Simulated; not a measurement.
**BNH (quartet): one geometry, many settings at distance B1–H3 = 4.040 Å**

Aim: run BNH (quartet) at one geometry under a spread of methods and options, and see what each costs and gives.

Computed with an electronic-structure code, Gaussian basis. Level: the settings change from run to run.

19 further runs of the same task are left out: 2 for a known fault of the program, 1 for a mislabelled method, 14 that didn't finish, 2 set aside as unsound or not needed.

### 1 The system

The geometry derives from a PBE0/def2-TZVP stationary point (not a proven minimum). One bond is set to the value named and the two fragments are kept rigid.

3 atoms, charge 0, spin multiplicity 4.

Atoms are counted from 1 here; the program's logs count them from 0.

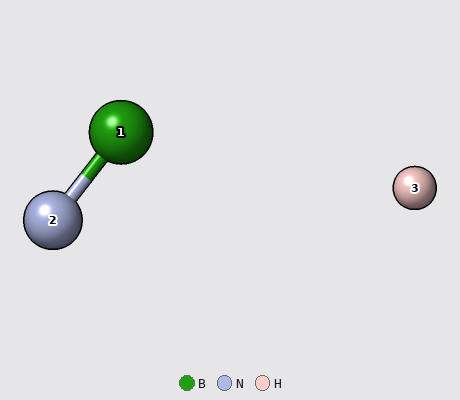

The structure; boron green, nitrogen light blue, hydrogen pink; atoms are numbered from 1 in the order of the file.

Coordinates:

```xyz
3
charge 0, multiplicity 4
B     0.0000   -0.2730    0.7057
N     0.0000   -0.0004   -0.7723
H     0.0000    2.9335    3.1632
```

### 2 NEVPT2(5,9)/cc-pVDZ

File in.yaml:

```yaml
crystal:
  periodic: [false, false, false]
  atoms:
    - {symbol: B, position_ang: [0.000000, -0.273023, 0.705682]}
    - {symbol: N, position_ang: [0.000000, -0.000370, -0.772307]}
    - {symbol: H, position_ang: [0.000000, 2.933543, 3.163228]}
basis:
  gaussian: {orbitals: cc-pVDZ}
magnetization: {spin_polarized: false, initial_magnetization: 3}
correlation: {method: sc_nevpt2, electrons: valence, active_space: {window: {electrons: 5, orbitals: 9}}}
accuracy: high
```

On the command line:

```console
$ dft run in.yaml --threads 1 --pin off --events-out ev --progress --plain --max-ram 2393MiB
```

The log of the run:

```text
Functional definition: HF
  name "HF"
  cite "Fock, Z. Phys. 61, 126 (1930) doi:10.1007/BF01340294"
  parent pbe
  exchange = exact_x
  correlation = 0
617 factors; integrals over basis functions are off by at most 2.9e-9 eV
mean field evaluation 1: about -2160.4627 eV, gradient 1.6e1 eV
mean field evaluation 2: about -2160.4646 eV, gradient 1.6e1 eV
mean field evaluation 4: about -2161.8010 eV, gradient 3.3e0 eV
mean field evaluation 8: about -2162.0446 eV, gradient 5.8e-1 eV
mean field evaluation 16: about -2162.0575 eV, gradient 2.8e-8 eV
mean field evaluation 32: about -2162.0576 eV, gradient 3.8e-3 eV
mean field evaluation 64: about -2162.5704 eV, gradient 3.1e-8 eV
mean field evaluation 96: about -2162.0578 eV, gradient 1.4e-2 eV
mean field evaluation 128: about -2162.0575 eV, gradient 4.2e-5 eV
mean field evaluation 160: about -2162.0575 eV, gradient 2.8e-2 eV
mean field evaluation 192: about -2162.0575 eV, gradient 6.0e-5 eV
mean field -2162.57044083 eV, -79.4729978576 hartree, gradient 3.1e-8 eV, S^2 3.750000; 10 other end points of the search recorded, 0 dependent functions left out
reference -2162.57044083 eV, -79.4729978576 hartree; 8, 5 occupied and 25, 28 virtual orbitals, 617 factors
state -2164.02813612 eV, -79.5265671713 hartree
state -2164.02813612 eV, -79.5265671713 hartree; corrected -2167.54237643 eV, -79.6557131209 hartree
Total energy: -2167.54237643 eV, -79.6557131209 hartree
```

Run time: 15 s. Hardware: 1 thread of Arm Neoverse V1, shared host.

From the report: 576 determinants; active occupations 1.83, 1.01, 1.00, 0.98, 0.10, 0.06, 0.01, 0.00, 0.00.

### 3 CCSDT(Q)/STO-3G

File in.yaml:

```yaml
crystal:
  periodic: [false, false, false]
  atoms:
    - {symbol: B, position_ang: [0.000000, -0.273023, 0.705682]}
    - {symbol: N, position_ang: [0.000000, -0.000370, -0.772307]}
    - {symbol: H, position_ang: [0.000000, 2.933543, 3.163228]}
basis:
  gaussian: {orbitals: STO-3G}
magnetization: {spin_polarized: false, initial_magnetization: 3}
hamiltonian: {xc: {name: r2SCAN}}
correlation: {method: ccsdt_q, electrons: all}
accuracy: high
scf: {lower_state_search: off}
```

Same command.

The log of the run:

```text
Functional definition: r2SCAN
  name "r2SCAN"
  cite "Furness, Kaplan, Ning, Perdew & Sun, J. Phys. Chem. Lett. 11, 8208 (2020) doi:10.1021/acs.jpclett.0c02405"
  cite "Furness, Kaplan, Ning, Perdew & Sun, J. Phys. Chem. Lett. 11, 9248 (2020) doi:10.1021/acs.jpclett.0c03077"
  parent r2scan
  parameter k0 = 0.174
  parameter k1 = 0.065
  parameter a1 = 4.9479
  exchange = r2scan_x(k0 = k0, k1 = k1, a1 = a1)
  correlation = r2scan_c
these checks for a lower state are left out or cut short: stability, starts, cluster_reference, orbital_swaps, neighbouring_geometries, increment
163 factors; integrals over basis functions are off by at most 1.4e-8 eV
mean field evaluation 1: about -2141.7359 eV, gradient 2.0e1 eV
mean field evaluation 2: about -2141.7036 eV, gradient 2.0e1 eV
mean field evaluation 4: about -2143.2845 eV, gradient 7.1e0 eV
mean field evaluation 8: about -2143.4992 eV, gradient 2.8e-2 eV
mean field evaluation 16: about -2143.4985 eV, gradient 4.4e-5 eV
mean field evaluation 32: about -2143.4985 eV, gradient 8.2e-8 eV
mean field -2143.49845300 eV, -78.7721152323 hartree, gradient 2.1e-8 eV, S^2 3.750000; 0 other end points of the search recorded, 0 dependent functions left out
reference -2132.13553402 eV, -78.3545356620 hartree; 8, 5 occupied and 3, 6 virtual orbitals, 163 factors
second order -3.51021896 eV of doubles, -0.25467065 eV of singles
cycle   1  -3.10231540 eV  change    6.2e-1 eV  update   2.1e-1
cycle   2  -3.74530943 eV  change   -6.4e-1 eV  update   1.5e-1
cycle   3  -4.03136053 eV  change   -2.9e-1 eV  update   3.5e-2
cycle   4  -4.08242094 eV  change   -5.1e-2 eV  update   1.7e-2
cycle   5  -4.06888126 eV  change    1.4e-2 eV  update   1.1e-2
cycle   6  -4.11475369 eV  change   -4.6e-2 eV  update   6.6e-3
cycle   7  -4.09962556 eV  change    1.5e-2 eV  update   3.3e-3
cycle   8  -4.10827023 eV  change   -8.6e-3 eV  update   1.8e-3
cycle   9  -4.10874675 eV  change   -4.8e-4 eV  update   8.0e-4
cycle  10  -4.10813868 eV  change    6.1e-4 eV  update   4.6e-4
cycle  11  -4.10868335 eV  change   -5.4e-4 eV  update   2.6e-4
cycle  12  -4.10846190 eV  change    2.2e-4 eV  update   1.3e-4
cycle  13  -4.10840710 eV  change    5.5e-5 eV  update   5.9e-5
cycle  14  -4.10841639 eV  change   -9.3e-6 eV  update   3.1e-5
cycle  15  -4.10839928 eV  change    1.7e-5 eV  update   2.2e-5
cycle  16  -4.10836667 eV  change    3.3e-5 eV  update   1.4e-5
cycle  17  -4.10836756 eV  change   -8.9e-7 eV  update   9.5e-6
cycle  18  -4.10837694 eV  change   -9.4e-6 eV  update   6.7e-6
cycle  19  -4.10837856 eV  change   -1.6e-6 eV  update   3.5e-6
cycle  20  -4.10838118 eV  change   -2.6e-6 eV  update   1.7e-6
cycle  21  -4.10838313 eV  change   -1.9e-6 eV  update   1.0e-6
cycle  22  -4.10838374 eV  change   -6.1e-7 eV  update   6.3e-7
cycle  23  -4.10838466 eV  change   -9.3e-7 eV  update   4.5e-7
cycle  24  -4.10838422 eV  change    4.4e-7 eV  update   3.7e-7
cycle  25  -4.10838461 eV  change   -3.9e-7 eV  update   2.9e-7
cycle  26  -4.10838406 eV  change    5.5e-7 eV  update   2.3e-7
cycle  27  -4.10838414 eV  change   -7.8e-8 eV  update   1.6e-7
cycle  28  -4.10838415 eV  change   -1.4e-8 eV  update   1.1e-7
cycle  29  -4.10838426 eV  change   -1.1e-7 eV  update   7.6e-8
cycle  30  -4.10838471 eV  change   -4.5e-7 eV  update   1.4e-7
cycle  31  -4.10838500 eV  change   -2.9e-7 eV  update   9.5e-8
cycle  32  -4.10838523 eV  change   -2.3e-7 eV  update   6.0e-8
cycle  33  -4.10838528 eV  change   -5.2e-8 eV  update   3.5e-8
cycle  34  -4.10838532 eV  change   -3.9e-8 eV  update   2.3e-8
cycle  35  -4.10838535 eV  change   -3.0e-8 eV  update   1.3e-8
cycle  36  -4.10838535 eV  change   -5.2e-9 eV  update   8.5e-9
cycle  37  -4.10838536 eV  change   -5.7e-9 eV  update   6.6e-9
cycle  38  -4.10838536 eV  change    2.1e-9 eV  update   4.2e-9
cycle  39  -4.10838536 eV  change   -3.1e-9 eV  update   2.9e-9
cycle  40  -4.10838536 eV  change    2.0e-9 eV  update   1.9e-9
cycle  41  -4.10838536 eV  change  -2.8e-10 eV  update   1.2e-9
perturbative correction -0.00096980 eV, -0.0000356397 hartree
Total energy: -2136.24488919 eV, -78.5055516788 hartree
Checks for a lower state left out: stability, starts, cluster_reference, orbital_swaps, neighbouring_geometries, increment
```

It took 7 s on 1 thread of Arm Neoverse V1, shared host.

From the report: correlation -4.1094 eV; T1 0.012; largest double amplitude 0.19. The orbitals are Kohn-Sham ones, so correlation energy and T1 don't compare with those on Hartree-Fock orbitals.

### 4 CISD/6-31G*

File in.yaml:

```yaml
crystal:
  periodic: [false, false, false]
  atoms:
    - {symbol: B, position_ang: [0.000000, -0.273023, 0.705682]}
    - {symbol: N, position_ang: [0.000000, -0.000370, -0.772307]}
    - {symbol: H, position_ang: [0.000000, 2.933543, 3.163228]}
basis:
  gaussian: {orbitals: "6-31G*"}
magnetization: {spin_polarized: false, initial_magnetization: 3}
correlation: {active_space: {ras: {orbitals: [5, 3, 24], electrons: 13, max_holes: 2, max_particles: 2}, fixed_orbitals: true}}
output: {forces: true}
```

Launched as before.

The log of the run:

```text
Functional definition: HF
  name "HF"
  cite "Fock, Z. Phys. 61, 126 (1930) doi:10.1007/BF01340294"
  parent pbe
  exchange = exact_x
  correlation = 0
311 factors; integrals over basis functions are off by at most 6.6e-4 eV
mean field evaluation 1: about -2160.0785 eV, gradient 1.8e1 eV
mean field evaluation 2: about -2160.0798 eV, gradient 1.8e1 eV
mean field evaluation 4: about -2161.5390 eV, gradient 3.5e0 eV
mean field evaluation 8: about -2161.7838 eV, gradient 5.4e-1 eV
mean field evaluation 16: about -2161.7946 eV, gradient 2.8e-1 eV
mean field evaluation 32: about -2161.7950 eV, gradient 6.5e-3 eV
mean field evaluation 64: about -2162.2559 eV, gradient 5.4e-4 eV
mean field evaluation 96: about -2161.7949 eV, gradient 2.5e-6 eV
mean field evaluation 128: about -2161.7951 eV, gradient 2.3e-6 eV
mean field evaluation 160: about -2161.7951 eV, gradient 1.7e-3 eV
mean field evaluation 192: about -2161.7937 eV, gradient 1.7e-1 eV
mean field -2162.25593886 eV, -79.4614401234 hartree, gradient 3.1e-6 eV, S^2 3.750000; 12 other end points of the search recorded, 0 dependent functions left out
reference -2162.25593886 eV, -79.4614401234 hartree; 8, 5 occupied and 24, 27 virtual orbitals, 311 factors
state -2167.28779244 eV, -79.6463573318 hartree
the calculation of the forces begins
Total energy: -2167.28779244 eV, -79.6463573318 hartree
Atom 0 at     0.000000    -0.273023     0.705682 Å, force    -0.000000     0.093065    -0.498822 eV/Å
Atom 1 at     0.000000    -0.000370    -0.772307 Å, force    -0.000000    -0.091992     0.499736 eV/Å
Atom 2 at     0.000000     2.933543     3.163228 Å, force     0.000000    -0.001073    -0.000914 eV/Å
Dipole moment:    -0.000000     0.013368    -0.073197 e Å
```

Run time: 11 s. Hardware: 1 thread of Arm Neoverse V1, shared host.

From the report: 98,652 determinants.

### 5 CASCI(7,5)/cc-pVDZ

File in.yaml:

```yaml
crystal:
  periodic: [false, false, false]
  atoms:
    - {symbol: B, position_ang: [0.000000, -0.273023, 0.705682]}
    - {symbol: N, position_ang: [0.000000, -0.000370, -0.772307]}
    - {symbol: H, position_ang: [0.000000, 2.933543, 3.163228]}
basis:
  gaussian: {orbitals: cc-pVDZ}
magnetization: {spin_polarized: false, initial_magnetization: 3}
correlation: {active_space: {window: {electrons: 7, orbitals: 5}, fixed_orbitals: true}}
accuracy: high
output: {forces: true}
```

Same command.

The log of the run:

```text
Functional definition: HF
  name "HF"
  cite "Fock, Z. Phys. 61, 126 (1930) doi:10.1007/BF01340294"
  parent pbe
  exchange = exact_x
  correlation = 0
617 factors; integrals over basis functions are off by at most 2.9e-9 eV
mean field evaluation 1: about -2160.4627 eV, gradient 1.6e1 eV
mean field evaluation 2: about -2160.4646 eV, gradient 1.6e1 eV
mean field evaluation 4: about -2161.8010 eV, gradient 3.3e0 eV
mean field evaluation 8: about -2162.0446 eV, gradient 5.8e-1 eV
mean field evaluation 16: about -2162.0575 eV, gradient 2.8e-8 eV
mean field evaluation 32: about -2162.0576 eV, gradient 3.8e-3 eV
mean field evaluation 64: about -2162.5704 eV, gradient 3.1e-8 eV
mean field evaluation 96: about -2162.0578 eV, gradient 1.4e-2 eV
mean field evaluation 128: about -2162.0575 eV, gradient 4.2e-5 eV
mean field evaluation 160: about -2162.0575 eV, gradient 2.8e-2 eV
mean field evaluation 192: about -2162.0575 eV, gradient 6.0e-5 eV
mean field -2162.57044083 eV, -79.4729978576 hartree, gradient 3.1e-8 eV, S^2 3.750000; 10 other end points of the search recorded, 0 dependent functions left out
reference -2162.57044083 eV, -79.4729978576 hartree; 8, 5 occupied and 25, 28 virtual orbitals, 617 factors
state -2162.57044094 eV, -79.4729978615 hartree
the calculation of the forces begins
Total energy: -2162.57044094 eV, -79.4729978615 hartree
Atom 0 at     0.000000    -0.273023     0.705682 Å, force    -0.000000     0.189174    -1.051838 eV/Å
Atom 1 at     0.000000    -0.000370    -0.772307 Å, force     0.000000    -0.192757     1.049482 eV/Å
Atom 2 at     0.000000     2.933543     3.163228 Å, force     0.000000     0.003583     0.002356 eV/Å
Dipole moment:    -0.000000     0.024512    -0.134375 e Å
```

It took 1.1 s on 1 thread of Arm Neoverse V1, shared host.

From the report: 6 determinants; active occupations 2.00, 2.00, 1.00, 1.00, 1.00. With so small a space the active step adds no correlation: the energy is the mean field's.

(Part 1 of 2 ends here.)
